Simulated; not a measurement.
# Mo_Al (+1) in a 54-atom cell of AlN (F-43m), part 3 of 3

Aim: the structure, spin and electronic states of Mo_Al in AlN (F-43m) with charge +1. The model is a cell of 54 host atoms with 1 Al taken out and 1 Mo put in.

Plane-wave PAW DFT, r2SCAN; relaxation and single points of a defect supercell at fixed charge in a uniform background.

So far. Step 2 (Relaxing the atoms, r2SCAN): After 60 cycles the residual stands at 0.45, against 0.48 at cycle 31 and a least value of 0.095. The cap of 60 cycles in the input ended the loop.

## Step 4: Levels and charges at this geometry

Level of this step: plane-wave PAW DFT, r2SCAN; single point of a charged defect supercell on the structure relaxed with r2SCAN; PAW set soft_1.

The relaxed structure is kept and the sampling changed to a 2×2×2 shifted mesh. This run also reports how far each state near the gap is spread.

The sampling is now a 2×2×2 shifted mesh.

qp1.point/input.yaml reads:

```yaml
crystal:
  checkpoint: "../qp1.relax_smeared.run"
  host: checkpoint
total_charge: 1
basis:
  ecutwfc: 500
  xc_grid: 2
hamiltonian:
  xc: r2scan
  pseudopotentials: { kind: paw, paw: { folder: soft_1 } }
kpoints:
  mp_grid: { grid: [2, 2, 2], shift: [0.5, 0.5, 0.5] }
scf:
  occupations: { method: fermi_dirac, width: 0.01 }
  max_iter: 60
output:
  forces: true
  eigenvalues: true
  charged_corrections:
    epsilon: 4.64
    static_epsilon: 8.51
    defect_position: [0.333333, 0.666667, 0.666667]
  eigenstates: { localisation: true }
  populations: true
  band_densities: [{ bands: [v1, v1] }, { bands: [c1, c1] }]
  write_density: true
  write_potential: true
  volumetric_format: npy
  elf: true
checkpoint:
  read: "../qp1.relax_smeared.run"
  write: "../qp1.point.run"
  compress: false
  write_wavefunctions: false
  write_every: 100000
```

Launch:

```sh
$ dft run input.yaml --threads 4 --pin off --max-ram 7536MiB --backend cpu --events-out ev --progress --plain --runs-dir out
```

Numbers of over 12 decimals in the logs are rounded to 6 here.

What it wrote:

```text
[...]
crystal.checkpoint: the structure is that of <dir>, a `relax` run, at its step 8: its result, under r2scan at a charge of 1 e; 54 atoms read, 0 with a starting moment; crystal.structure_sha256 for this input is
[...]
Crystal: 54 atoms, lattice volume = 563.102 Å³
Basis set: ecut = 500 eV, 14331 PW (Γ), exchange–correlation on 144×144×144 points (8 copies of the dense FFT grid, shifted against one another)
Bands: 167, of which v1, the nominal top of the filled ones, is band 113 counted from 1 (112 counted from 0)
Symmetry: 1 space group operations
[...]
k-points: 4 of 8 (time reversal used)
[...]
SCF iter   8: F=-29498.863194 eV  HF=-29498.863194 eV  |F-HF|=1.70e-9  |Δ(HF+E_count)|=   8.15e-8  Δρ=3.56e-6  dr2=4.66e-8  dr2_τ=1.03e-8  ethr=4.42e-11  ⟨swp⟩=16.8  Hψ=4457  notcnv=0
SCF 1 converged in 8 iterations: F = -29498.863194 eV  dr2 = 4.66e-8
[...]
SCF converged after 8 iterations
Free energy (F): -29498.863194 eV
[...]
Internal energy: -29498.853263 eV  (E = F + TS)
E sigma→0 (E₀):  -29498.858229 eV
Entropy (-TS):   -0.009931 eV (-0.184 meV/atom)
Fermi energy:    10.221674 eV
[...]
--- Forces (eV/Å), atoms counted from 1 ---
  atom   1  Al     0.03835411     0.05088943     0.05171043
  atom   2  N     -0.04309655    -0.03926675    -0.04089451
  [... 10 atoms left out ...]
  atom  13  Al     0.03420914     0.01429433     0.03460983
  [... 4 atoms left out ...]
  atom  18  N     -0.10226141    -0.07577754    -0.07723399
  [... 4 atoms left out ...]
  atom  23  Al     0.02752441     0.04029321     0.02463332
  [... 1 atom left out ...]
  atom  25  Al     0.01378619     0.03274752     0.03476632
  [... 4 atoms left out ...]
  atom  30  N     -0.07615518    -0.10254846    -0.07751317
  atom  31  Al     0.02722668     0.02709097     0.03977413
  [... 2 atoms left out ...]
  atom  34  N     -0.07620614    -0.07682544    -0.10119227
  atom  35  Mo     0.11188611     0.11129188     0.10868880
  atom  36  N      0.00233839     0.00219495     0.00154699
  [... 16 atoms left out ...]
  atom  53  Al     0.03848380     0.02657003     0.02396029
  [... 1 atom left out ...]
  max |Σ_I F_I| component: 2.97e-2 eV/Å
--- Charged-cell corrections in eV (Makov–Payne, q = +1.000 e, ε = 4.640 of the electrons, 8.510 with the ions) ---
[...]
E_corr1          = +0.542727  (monopole, q²α_M/2εL)
  F Makov-Payne    = n/a  (the rows are of the electrons' constant alone; dft place-levels tells what screens the charge)
[...]
--- Band table (eV) ---
[...]
[... further k-points left out ...]
--- Löwdin populations: 54 sites ---
  site symbol       q [e]
     0     Al      1.8774
     1      N      6.0393
  [... 10 atoms left out ...]
    12     Al      1.8932
  [... 4 atoms left out ...]
    17      N      5.8666
  [... 4 atoms left out ...]
    22     Al      1.8914
  [... 1 atom left out ...]
    24     Al      1.8932
  [... 4 atoms left out ...]
    29      N      5.8665
    30     Al      1.8914
  [... 2 atoms left out ...]
    33      N      5.8665
    34     Mo     12.9118
    35      N      5.8733
  [... 16 atoms left out ...]
    52     Al      1.8914
  [... 1 atom left out ...]
  spilling = 0.007503 (of n_electrons = 226.000000)
--- Band densities, each state counted as filled ---
  window                                       electrons  max residual (eV)  cut levels
  bands: [v1, v1]                               2.000000             3.9e-9           1
  bands: [c1, c1]                               2.000000             8.4e-7           1
```

The job ended after 47 s (4 threads of Arm Neoverse V1, shared host; peak memory 2.6 GiB).

Under r2SCAN at a 2×2×2 shifted mesh the largest force component on this structure is 0.11 eV/Å, so it isn't at rest in these settings.

From eigenstates.tsv, first k-point; energies on the run's zero. The participation number counts the atoms that a state is spread over, of 54; bands count from 0.

| spin | band | energy (eV) | occupation | participation | largest share on | share |
| --- | --- | --- | --- | --- | --- | --- |
| both | 108 | 6.758 | 2.00 | 31.3 | N38 | 0.05 |
| both | 109 | 6.758 | 2.00 | 31.3 | N38 | 0.05 |
| both | 110 | 6.990 | 2.00 | 26.2 | N44 | 0.07 |
| both | 111 | 6.990 | 2.00 | 26.2 | N40 | 0.07 |
| both | 112 | 10.156 | 2.00 | 2.6 | Mo35 | 0.61 |
| both | 113 | 10.156 | 2.00 | 2.6 | Mo35 | 0.61 |
| both | 114 | 11.207 | 0.00 | 6.6 | Mo35 | 0.36 |
| both | 115 | 11.375 | 0.00 | 6.6 | Mo35 | 0.36 |
| both | 116 | 11.375 | 0.00 | 6.6 | Mo35 | 0.36 |
| both | 117 | 12.309 | 0.00 | 47.9 | Mo35 | 0.05 |
| both | 118 | 12.408 | 0.00 | 46.7 | Al37 | 0.04 |

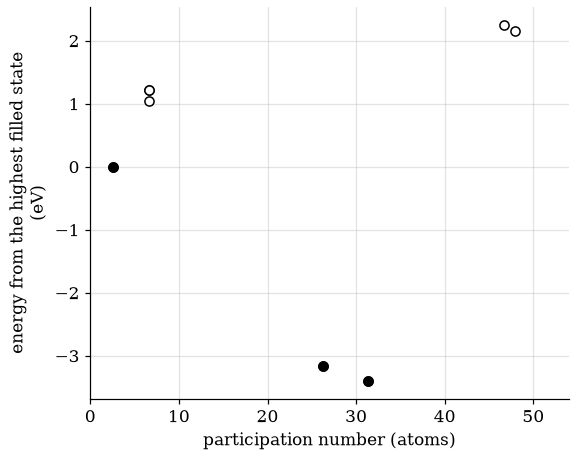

States next to the filling edge at the first k-point: energy against spread. Filled marks are occupied, open marks empty.

Löwdin populations of the atoms near the centre, and their excess over far atoms of the same element, which can also hold differences between inequivalent host sites (the log counts sites from 0):

| atom | distance from the centre (Å) | electrons | excess |
| --- | --- | --- | --- |
| Mo35 | 0.03 | 12.912 | - |
| N36 | 1.96 | 5.873 | -0.168 |
| N30 | 1.97 | 5.866 | -0.175 |
| N18 | 1.97 | 5.867 | -0.174 |
| N34 | 1.98 | 5.867 | -0.175 |
| Al31 | 3.12 | 1.891 | 0.014 |
| Al25 | 3.12 | 1.893 | 0.016 |
| Al53 | 3.12 | 1.891 | 0.014 |

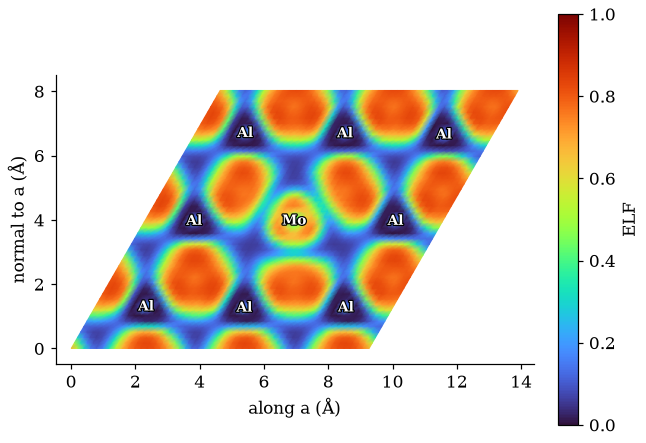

ELF in the ac plane at fractional y = 0.667, through the centre, with atoms of Al and Mo within 0.45 Å of it. It is the smooth field of the valence electrons, not physical close to the nuclei.

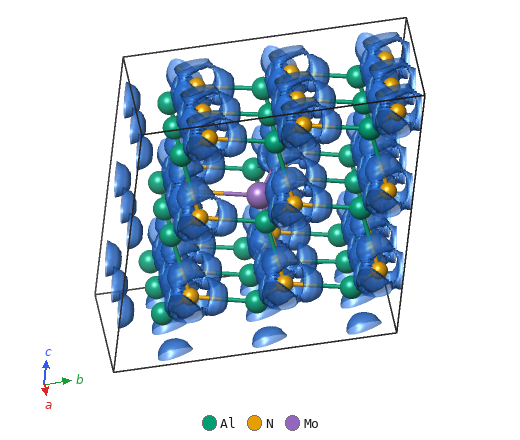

Surface of ELF = 0.82.

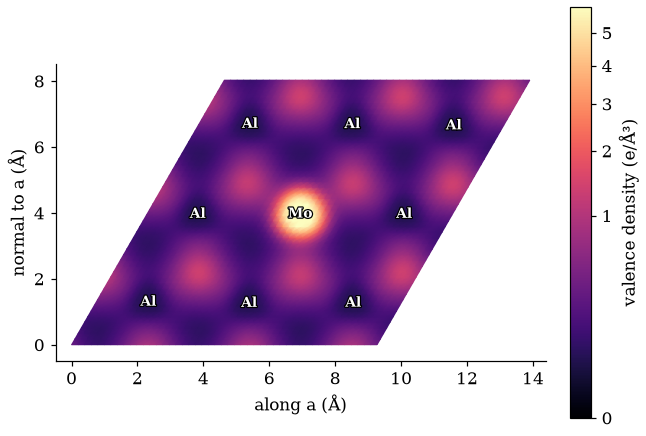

Valence density in the ac plane at fractional y = 0.667, through the centre, with atoms of Al and Mo within 0.45 Å of it. It is the smooth field of the valence electrons, not physical close to the nuclei. The colour scale is stretched toward low values.

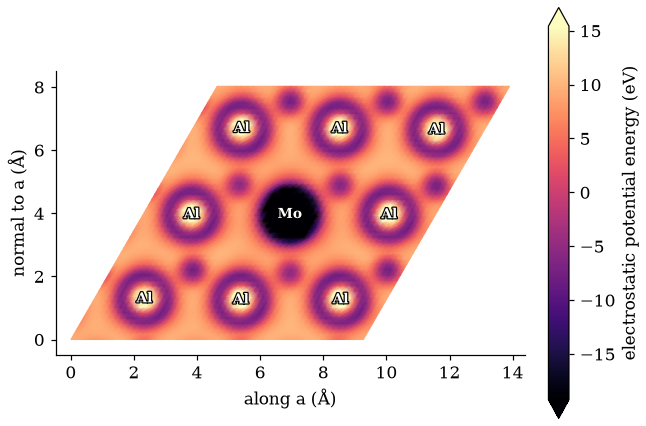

Electrostatic potential energy in the ac plane at fractional y = 0.667, through the centre, with atoms of Al and Mo within 0.45 Å of it. With pseudopotentials it is smooth inside the atoms' cores, unlike the true potential.

## Step 5: Results

| Quantity | Value |
| --- | --- |
| charge | +1 |
| total moment | none, the run has no spin polarisation |
| energy over the lowest state of this charge, uncorrected | 1.01 eV |
| energy gained in the first finished relaxation of this state as set up | 1.78 eV, from the randomly displaced start |
| largest displacement from the ideal sites | 0.08 Å |
| neighbours of Mo35 | N 1.97, N 1.97, N 1.97, N 1.98, Al 3.12, Al 3.12, Al 3.12, Al 3.13, Al 3.13, Al 3.13, Al 3.13, Al 3.13, Al 3.13, Al 3.14 Å |
| correction by place-levels, image charge and alignment (r2SCAN) | 0.66 eV |
| move of Mo35 off its site | 0.03 Å |
| states at the filling edge | filled in part |

At charge +1 the cell relaxes by 1.78 eV from its start (a figure that depends in part on that start) in its first finished relaxation; after the last one (r2SCAN) atoms stand up to 0.08 Å from the ideal sites. place-levels (r2SCAN) holds charge +1 at 2 μB (lowest) and 0 μB (1.00 eV over the lowest), and puts (+2/+1) at 1.35 eV and (+1/0) at 3.11 eV above the valence top, with a gap of 3.92 eV. Another run of this charge, with another spin or start, lies 1.01 eV lower under r2SCAN at a 2×2×2 shifted mesh, so this is not the ground state. The energy fell by 1.785 eV from the randomly displaced start; against the sites as typed, N30 ends farthest off, by 0.08 Å, once the mean shift is taken out. Under r2SCAN at a 2×2×2 shifted mesh, some levels at the filling edge are filled in part, under a smearing of 0.01 eV. Fixed occupations did not converge here, and a width of 0.01 eV did. Keep in mind: r2SCAN makes the gap too small and tends to spread out bound carriers; force components of up to 0.11 eV/Å remain in a run at the final settings.

[Logs are printed without paths, hosts, clocks, repeated set-up lines and the standing remarks that a program may print on its own settings, such as how far it seeks lower states.]

[Hosts, paths, dates, database ids (printed as entryN), source tags and the programs' standing remarks are cut or masked in the printed files.]

[A defect's name tells the site on which it was built; relaxed atoms can leave that site.]

[For some hosts the program warned that the k-mesh of the response run may be too coarse for force constants and the static dielectric constant; such warnings are not shown here.]
